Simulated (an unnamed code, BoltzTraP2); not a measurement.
**Strain and the band edges of CsH**

Wanted: volume and shear deformation potentials of CsH, with elastic constants from the same runs. The cell was relaxed beforehand at this level; its volume lies 13.5 % under that of the starting entry.

Method: DFT LDA, scalar-relativistic, plane waves, PAW, in the unnamed code.

### Step 1. The structure

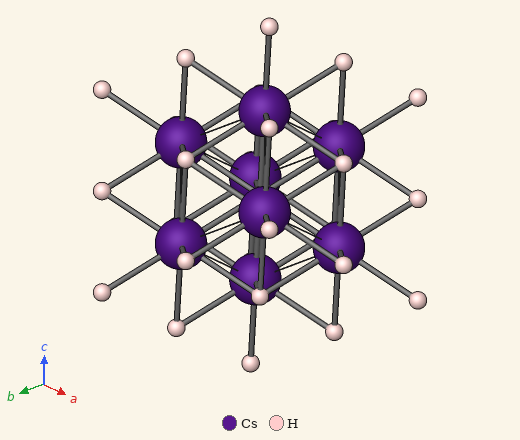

Start, viewed from a free direction; caesium purple, hydrogen pink. Some periodic images of atoms are drawn too.

### Step 2. Tight relaxation

The runs that follow take small differences, which need a base closer to rest than an ordinary relaxation gives.

Contents of input.yaml:

```yaml
crystal:
  lattice:
    - [3.63859862, 0.0, 0.0]
    - [0.0, 3.63859862, 0.0]
    - [0.0, 0.0, 3.63859862]
  atoms:
    - { symbol: Cs, position: [0.0, 0.0, 0.0] }
    - { symbol: H, position: [0.5, 0.5, 0.5] }
kpoints:
  mp_grid: { grid: [8, 8, 8] }
hamiltonian:
  xc: lda
scf:
  occupations: { method: fixed }
output:
  forces: true
  stress: true
  eigenvalues: true
relax:
  adjacent_minimum: "off"
  f_tol: 0.001
  max_steps: 60
  cell: { stress_tol: 0.01 }
```

On the command line:

```console
$ dft run input.yaml --threads 2 --pin off --max-ram 5120MiB --backend cpu --events-out ev --progress --plain --runs-dir out
```

Numbers of over 12 decimals in the logs are rounded to 6 here.

Log:

```text
Engine: dft, aarch64-unknown-linux-gnu
Pseudopotentials: kind: paw
Pseudopotential: Cs, paw, valence charge 9, recommended cutoff 420 eV (normal), Cs.paw
Pseudopotential: H, paw, valence charge 1, recommended cutoff 420 eV (normal), H.paw
Functional definition: SPW92
  exchange = slater_x
  correlation = pw_c
Crystal: 2 atoms, lattice volume = 48.173 Å³
Basis set: ecut = 420 eV, 925 PW (Γ)
[...]
--- Relaxed structure (1 steps of the walk, 1 accepted, 1 SCFs on fresh bases) ---
  F+E_penalty+E_count = -5520.95844201 eV   max|allowed force component| = 6.738e-31 eV/Å   (the final SCF, on the basis selected at the relaxed cell)
  cell:  # Å, volume = 48.1729 Å³
    - [3.63859862, 0.0, 0.0]
    - [0.0, 3.63859862, 0.0]
    - [0.0, 0.0, 3.63859862]
  atoms:
    - { symbol: Cs, position: [0.0, 0.0, 0.0] }
    - { symbol: H, position: [0.5, 0.5, 0.5] }
[key lines of the parts left out:]
SCF converged after 8 iterations
Free energy (F): -5520.958442 eV
Fermi energy:    5.325282 eV
P = ⅓ Tr σ = -0.0033 GPa (-0.033 kbar)
```

Wall time 1.9 s (2 threads of Arm Neoverse V1, shared host); peak memory 0.29 GiB; 3.4 s of CPU time.

Little changed from the start: no atom moved by 0.005 Å and no cell edge by 0.1 %.

This step gave:

- free energy: -5520.9584 eV
- pressure: -0.003312 GPa
- energy per atom: -2760.4792 eV
- volume per atom: 24.09 Å³
- VBM k: -0.5, -0.5, -0.5
- CBM k: -0.5, -0.5, -0.5
- gap on the ground-state mesh: 2.420 eV
- direct gap on the ground-state mesh: 2.420 eV

### Step 3. Curvature at the band edges

The curvature is taken from levels at small steps around each extremum, in 13 directions and at two step lengths.

input.yaml, the sections that differ from step 2:

```yaml
scf:
  occupations: { method: gaussian, width: 0.01 }
  n_extra_bands: 8
output:
  eigenvalues: true
  eigenstates:
    kpoints:
      - [-0.5, -0.5, -0.5]
      - [-0.495367192, -0.5, -0.5]
      - [-0.5, -0.495367192, -0.5]
      - [-0.5, -0.5, -0.495367192]
      - [-0.49672411, -0.49672411, -0.5]
      - [-0.49672411, -0.50327589, -0.5]
      - [-0.49672411, -0.5, -0.49672411]
      - [-0.49672411, -0.5, -0.50327589]
      [... 257 more points cut here ...]
checkpoint:
  read: start.run
  write: ck
  compress: false
  write_wavefunctions: false
  write_every: 100000
# crystal, kpoints, hamiltonian: as in step 2
# relax: removed
```

Log:

```text
[...]
Crystal: 2 atoms, lattice volume = 48.173 Å³
Basis set: ecut = 420 eV, 925 PW (Γ)
Bands: 13, of which v1, the nominal top of the filled ones, is band 5 counted from 1 (4 counted from 0)
Symmetry: 48 space group operations
[...]
k-points: 35 of 512
[...]
--- Band table (eV; the first three rows and the last of 35) ---
  k-point 0: bands = [... 1 lower, -2.1680, -2.1680, -2.1680, 3.1705, 8.4690, 8.4690, 13.5894, 15.7092, ... 4 higher]
  k-point 1: bands = [... 1 lower, -2.5774, -2.1349, -2.1349, 3.4859, 8.5749, 8.8953, 12.8825, 14.1837, ... 4 higher]
  k-point 2: bands = [... 1 lower, -3.4001, -2.0531, -2.0531, 4.1634, 8.8623, 9.2710, 12.7658, 12.8425, ... 4 higher]
  k-point 34: bands = [... 1 lower, -3.5285, -3.5285, -3.5285, 5.3253, 7.7450, 7.7450, 7.7450, 17.3502, ... 4 higher]
[key lines of the parts left out:]
SCF converged after 3 iterations
Free energy (F): -5520.958442 eV
Fermi energy:    6.535099 eV
```

It took 4.2 s on 2 threads; peak memory 0.32 GiB.

This step gave:

| Item | Value |
| --- | --- |
| gap | 2.420 eV |
| least direct gap at the extrema | 2.420 eV |

Principal masses from central differences at 0.008 and 0.03 1/Å; none where several bands meet, where no mass tensor could be fitted or where the gap at the point is too small for a parabola. Band extrema:

| band | point | k1 | k2 | k3 | valleys in the zone | degeneracy | E - E_VBM (eV) | direct gap there (eV) | m1 (m_e) | m2 (m_e) | m3 (m_e) | DOS mass of one valley (m_e) | conductivity mass (m_e) | non-parabolicity (1/eV) |
| --- | --- | --- | --- | --- | --- | --- | --- | --- | --- | --- | --- | --- | --- | --- |
| conduction | R | -0.5 | -0.5 | -0.5 | 1 | 3 | 2.42 | 2.42 | - | - | - | - | - | - |
| conduction | X | 0 | 0 | -0.5 | 3 | 1 | 2.683 | 2.703 | 0.28 | 0.367 | 0.367 | 0.335 | 0.332 | - |
| conduction | Γ | 0 | 0 | 0 | 1 | 2 | 3.144 | 5.298 | - | - | - | - | - | - |
| valence | R | -0.5 | -0.5 | -0.5 | 1 | 1 | 0 | 2.42 | 0.345 | 0.345 | 0.345 | 0.345 | 0.345 | - |
| valence | X | 0 | 0 | -0.5 | 3 | 1 | -0.0198 | 2.703 | 0.357 | 0.79 | 0.79 | 0.606 | 0.563 | - |

The refined gap is 2.420 eV, within a few meV of the value on the ground-state mesh. Spin–orbit coupling is left out, and with these heavy atoms it can move the edges and change the masses.

### Step 4. Strained cell: uniform, +0.5 %

Uniform scaling of the cell gives the volume potentials and the stiffness against it.

The cell differs from the one that the last finished run ended in (a 3.639 → 3.657 Å, b 3.639 → 3.657 Å, c 3.639 → 3.657 Å).

Contents of input.yaml:

```yaml
crystal:
  lattice:
    - [3.6567916131, 0.0, 0.0]
    - [0.0, 3.6567916131, 0.0]
    - [0.0, 0.0, 3.6567916131]
  atoms:
    - { symbol: Cs, position: [0.0, 0.0, 0.0] }
    - { symbol: H, position: [0.5, 0.5, 0.5] }
kpoints:
  mp_grid: { grid: [6, 6, 6] }
hamiltonian:
  xc: lda
scf:
  occupations: { method: gaussian, width: 0.01 }
  n_extra_bands: 8
output:
  forces: true
  stress: true
  eigenvalues: true
  eigenstates:
    kpoints:
      - [0.5, 0.5, 0.5]
      - [0.0, 0.0, 0.5]
      - [0.0, 0.5, 0.0]
      - [0.5, 0.0, 0.0]
      - [0.5, 0.5, 0.5]
  write_potential: true
  volumetric_format: npy
```

Log:

```text
[...]
Crystal: 2 atoms, lattice volume = 48.899 Å³
Basis set: ecut = 420 eV, 949 PW (Γ)
Bands: 13, of which v1, the nominal top of the filled ones, is band 5 counted from 1 (4 counted from 0)
Symmetry: 48 space group operations
[...]
k-points: 20 of 216
[...]
k-point 0: bands = [... 1 lower, -2.3355, -2.3355, -2.3355, 3.0498, 8.3425, 8.3425, 13.3236, 15.4956, ... 4 higher]
  k-point 1: bands = [... 1 lower, -2.9811, -2.2808, -2.2808, 3.5588, 8.5251, 8.9785, 12.4074, 13.5020, ... 4 higher]
  k-point 2: bands = [... 1 lower, -4.0037, -2.1677, -2.1677, 4.5199, 8.6531, 8.9675, 12.0168, 12.0168, ... 4 higher]
  k-point 19: bands = [... 1 lower, -3.6553, -3.6553, -3.6553, 5.2042, 7.6305, 7.6305, 7.6305, 17.1008, ... 4 higher]
[key lines of the parts left out:]
SCF converged after 6 iterations
Free energy (F): -5520.957662 eV
Fermi energy:    6.417332 eV
P = ⅓ Tr σ = -0.2742 GPa (-2.742 kbar)
```

Wall time 0.91 s (2 threads); peak memory 0.27 GiB.

A gap read on the k-mesh alone can miss the band edges.

From the run's Fermi level; bands 1 to 5 are filled. Levels at the listed points:

| k1 | k2 | k3 | band 3 (eV) | band 4 (eV) | band 5 (eV) | band 6 (eV) | band 7 (eV) | band 8 (eV) |
| --- | --- | --- | --- | --- | --- | --- | --- | --- |
| 0.5 | 0.5 | 0.5 | -10.07 | -10.07 | -1.213 | 1.213 | 1.213 | 1.213 |
| 0 | 0 | 0.5 | -8.527 | -8.527 | -1.262 | 1.425 | 2.834 | 5.061 |
| 0 | 0.5 | 0 | -8.527 | -8.527 | -1.262 | 1.425 | 2.834 | 5.061 |
| 0.5 | 0 | 0 | -8.527 | -8.527 | -1.262 | 1.425 | 2.834 | 5.061 |
| 0.5 | 0.5 | 0.5 | -10.07 | -10.07 | -1.213 | 1.213 | 1.213 | 1.213 |

The pressure is -0.27 GPa.

### Step 5. Strained cell: uniform, -0.5 %

The opposite sign, so that central differences cancel the even orders.

The cell differs from the one that the last finished run ended in (a 3.657 → 3.620 Å, b 3.657 → 3.620 Å, c 3.657 → 3.620 Å).

input.yaml: that of step 4 with these lines changed.

```diff
@@ -2,5 +2,5 @@
   lattice:
-    - [3.6567916131, 0.0, 0.0]
-    - [0.0, 3.6567916131, 0.0]
-    - [0.0, 0.0, 3.6567916131]
+    - [3.6204056269, 0.0, 0.0]
+    - [0.0, 3.6204056269, 0.0]
+    - [0.0, 0.0, 3.6204056269]
   atoms:
```

Log:

```text
[...]
Crystal: 2 atoms, lattice volume = 47.454 Å³
Basis set: ecut = 420 eV, 925 PW (Γ)
Bands: 13, of which v1, the nominal top of the filled ones, is band 5 counted from 1 (4 counted from 0)
Symmetry: 48 space group operations
[...]
k-points: 20 of 216
[...]
k-point 0: bands = [... 1 lower, -1.9975, -1.9975, -1.9975, 3.2950, 8.5977, 8.5977, 13.8613, 15.9177, ... 4 higher]
  k-point 1: bands = [... 1 lower, -2.6934, -1.9385, -1.9385, 3.8265, 8.7852, 9.2807, 12.8639, 13.8968, ... 4 higher]
  k-point 2: bands = [... 1 lower, -3.7827, -1.8163, -1.8163, 4.8109, 9.0047, 9.2405, 12.3682, 12.3682, ... 4 higher]
  k-point 19: bands = [... 1 lower, -3.3999, -3.3999, -3.3999, 5.4498, 7.8616, 7.8616, 7.8616, 17.6008, ... 4 higher]
[key lines of the parts left out:]
SCF converged after 6 iterations
Free energy (F): -5520.957669 eV
Fermi energy:    6.660735 eV
P = ⅓ Tr σ = 0.2913 GPa (2.913 kbar)
```

Run time: 0.94 s. Hardware: 2 threads; peak memory 0.27 GiB; 1.5 s of CPU time.

From the run's Fermi level; bands 1 to 5 are filled. Levels at the listed points:

| k1 | k2 | k3 | band 3 (eV) | band 4 (eV) | band 5 (eV) | band 6 (eV) | band 7 (eV) | band 8 (eV) |
| --- | --- | --- | --- | --- | --- | --- | --- | --- |
| 0.5 | 0.5 | 0.5 | -10.06 | -10.06 | -1.211 | 1.201 | 1.201 | 1.201 |
| 0 | 0 | 0.5 | -8.414 | -8.414 | -1.201 | 1.519 | 2.873 | 5.153 |
| 0 | 0.5 | 0 | -8.414 | -8.414 | -1.201 | 1.519 | 2.873 | 5.153 |
| 0.5 | 0 | 0 | -8.414 | -8.414 | -1.201 | 1.519 | 2.873 | 5.153 |
| 0.5 | 0.5 | 0.5 | -10.06 | -10.06 | -1.211 | 1.201 | 1.201 | 1.201 |

The pressure is 0.29 GPa.

The run ends at a pressure of 0.29 GPa.

### Step 6. Strained cell: along z, +0.5 %

A stretch along z lowers the symmetry: it can split degenerate edges and shift valleys on the z axis against those on x and y.

The cell differs from the one that the last finished run ended in (a 3.620 → 3.639 Å, b 3.620 → 3.639 Å, c 3.620 → 3.657 Å).

input.yaml: that of step 5 with these lines changed.

```diff
@@ -2,5 +2,5 @@
   lattice:
-    - [3.6204056269, 0.0, 0.0]
-    - [0.0, 3.6204056269, 0.0]
-    - [0.0, 0.0, 3.6204056269]
+    - [3.63859862, 0.0, 0.0]
+    - [0.0, 3.63859862, 0.0]
+    - [0.0, 0.0, 3.6567916131]
   atoms:
```

Log:

```text
[...]
Crystal: 2 atoms, lattice volume = 48.414 Å³
Basis set: ecut = 420 eV, 933 PW (Γ)
Bands: 13, of which v1, the nominal top of the filled ones, is band 5 counted from 1 (4 counted from 0)
Symmetry: 16 space group operations
[...]
k-points: 40 of 216
[...]
k-point 0: bands = [... 1 lower, -2.2454, -2.2136, -2.2136, 3.1302, 8.4224, 8.4307, 13.5005, 15.5964, ... 4 higher]
  k-point 1: bands = [... 1 lower, -2.8945, -2.1591, -2.1591, 3.6468, 8.6117, 9.0552, 12.5496, 13.6476, ... 4 higher]
  k-point 2: bands = [... 1 lower, -3.9206, -2.0464, -2.0464, 4.6165, 8.7493, 9.0490, 12.1629, 12.1629, ... 4 higher]
  k-point 39: bands = [... 1 lower, -3.5851, -3.5851, -3.5432, 5.2852, 7.6817, 7.7192, 7.7192, 17.2219, ... 4 higher]
[key lines of the parts left out:]
SCF converged after 6 iterations
Free energy (F): -5520.958117 eV
Fermi energy:    6.483439 eV
P = ⅓ Tr σ = -0.0946 GPa (-0.946 kbar)
```

The job ended after 1.4 s (2 threads; peak memory 0.29 GiB; 2.5 s of CPU time).

From the run's Fermi level; bands 1 to 5 are filled. Levels at the listed points:

| k1 | k2 | k3 | band 3 (eV) | band 4 (eV) | band 5 (eV) | band 6 (eV) | band 7 (eV) | band 8 (eV) |
| --- | --- | --- | --- | --- | --- | --- | --- | --- |
| 0.5 | 0.5 | 0.5 | -10.07 | -10.03 | -1.198 | 1.198 | 1.236 | 1.236 |
| 0 | 0 | 0.5 | -8.472 | -8.472 | -1.229 | 1.46 | 2.845 | 5.142 |
| 0 | 0.5 | 0 | -8.492 | -8.462 | -1.228 | 1.474 | 2.869 | 5.049 |
| 0.5 | 0 | 0 | -8.492 | -8.462 | -1.228 | 1.474 | 2.869 | 5.049 |
| 0.5 | 0.5 | 0.5 | -10.07 | -10.03 | -1.198 | 1.198 | 1.236 | 1.236 |

At this level the gap is 2.40 eV on the k-mesh of the self-consistent run, which can miss the band edges.

### Step 7. Strained cell: along z, -0.5 %

The opposite sign, so that central differences cancel the even orders.

The cell differs from the one that the last finished run ended in (c 3.657 → 3.620 Å).

input.yaml: that of step 6 with these lines changed.

```diff
@@ -4,3 +4,3 @@
     - [0.0, 3.63859862, 0.0]
-    - [0.0, 0.0, 3.6567916131]
+    - [0.0, 0.0, 3.6204056269]
   atoms:
```

Log:

```text
[...]
Crystal: 2 atoms, lattice volume = 47.932 Å³
Basis set: ecut = 420 eV, 925 PW (Γ)
Bands: 13, of which v1, the nominal top of the filled ones, is band 5 counted from 1 (4 counted from 0)
Symmetry: 16 space group operations
[...]
k-points: 40 of 216
[...]
k-point 0: bands = [... 1 lower, -2.1225, -2.1225, -2.0894, 3.2119, 8.5071, 8.5161, 13.6797, 15.7561, ... 4 higher]
  k-point 1: bands = [... 1 lower, -2.7817, -2.0633, -2.0633, 3.7354, 8.6963, 9.2022, 12.7193, 13.7482, ... 4 higher]
  k-point 2: bands = [... 1 lower, -3.8673, -1.9407, -1.9407, 4.7112, 8.9056, 9.1567, 12.2191, 12.2191, ... 4 higher]
  k-point 39: bands = [... 1 lower, -3.5147, -3.4716, -3.4716, 5.3670, 7.7711, 7.7711, 7.8089, 17.4111, ... 4 higher]
[key lines of the parts left out:]
SCF converged after 6 iterations
Free energy (F): -5520.958110 eV
Fermi energy:    6.569038 eV
P = ⅓ Tr σ = 0.0938 GPa (0.938 kbar)
```

Run time: 1.4 s. Hardware: 2 threads; peak memory 0.29 GiB.

From the run's Fermi level; bands 1 to 5 are filled. Levels at the listed points:

| k1 | k2 | k3 | band 3 (eV) | band 4 (eV) | band 5 (eV) | band 6 (eV) | band 7 (eV) | band 8 (eV) |
| --- | --- | --- | --- | --- | --- | --- | --- | --- |
| 0.5 | 0.5 | 0.5 | -10.04 | -10.04 | -1.202 | 1.202 | 1.202 | 1.24 |
| 0 | 0 | 0.5 | -8.446 | -8.446 | -1.211 | 1.506 | 2.885 | 5.095 |
| 0 | 0.5 | 0 | -8.456 | -8.425 | -1.213 | 1.492 | 2.861 | 5.111 |
| 0.5 | 0 | 0 | -8.456 | -8.425 | -1.213 | 1.492 | 2.861 | 5.111 |
| 0.5 | 0.5 | 0.5 | -10.04 | -10.04 | -1.202 | 1.202 | 1.202 | 1.24 |

The run ends at a pressure of 0.09 GPa.

[end of part 1 of 2]

[Launcher and loader lines and one remark on files are left out of these logs.]

[Logs are printed without paths, hosts, clocks, repeated set-up lines and the standing remarks that a program may print on its own settings, such as how far it seeks lower states.]

[Hosts, paths, dates, database ids (printed as entryN), source tags and the programs' standing remarks are cut or masked in the printed files.]
